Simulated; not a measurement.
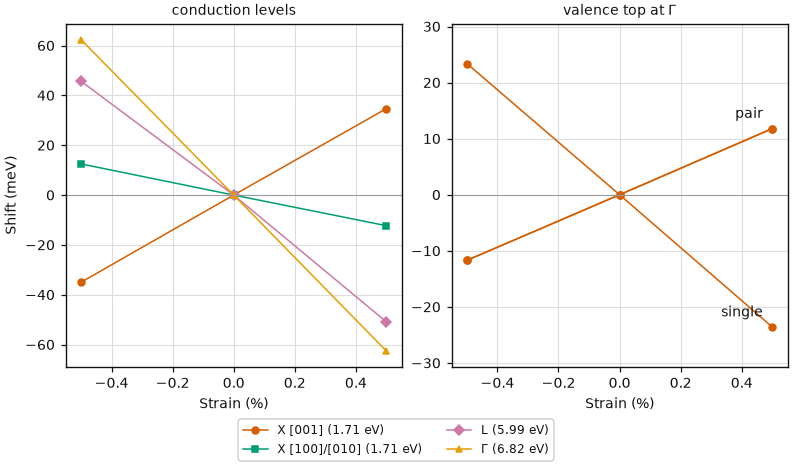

Shifts of the lowest conduction level at the points named, against the centre of the valence top at Γ (unstrained energies in the legend), and the splitting of that top about its centre. Directions are on the cubic axes.

System: zincblende SiC, space group F-43m, 2 atoms in the primitive cell, in a cell relaxed beforehand; cubic a = 4.356 Å. Here the cell is stretched along z by ±0.5 %, with x and y held, and the atoms are carried along without relaxing. Level of theory: r2SCAN, built-in PAW set, no spin polarisation, no spin-orbit coupling, 8×8×8 k mesh, 500 eV cutoff, fixed occupations.

> How fast does each conduction level move?

For each 1 % of strain: +70 meV at X [001], −25 meV at X [100]/[010], −97 meV at L and −125 meV at Γ.

> What shear deformation potential follows for the X valleys?

For the X valleys E[001] − E[100] = Ξu (εzz − εxx), and the splitting is +95 meV for 1 %, so Ξu = 9.5 eV.

> How does the valence top split?

The threefold valence top splits at 70 meV for each 1 % of strain; under tension the single level lies below the pair. With E(single) − E(pair) = 3b (εzz − εxx), b = −2.35 eV.

The PAW data sets were made with another functional. LDA, GGA and most meta-GGA functionals understate gaps. Spin-orbit coupling, left out here, splits this threefold top even without strain.

Run times: 3 timed runs behind this (inputs of 2 atoms) took 2.6 to 4.6 s of wall time each, on one thread of Intel Xeon Platinum 8375C (Ice Lake). Launch command: `dft run input.yaml --threads 1 --pin off --max-ram 3072MiB --backend cpu --events-out ev --progress --plain --runs-dir out`. The hosts were shared, so the times are rough. The program was a development build.
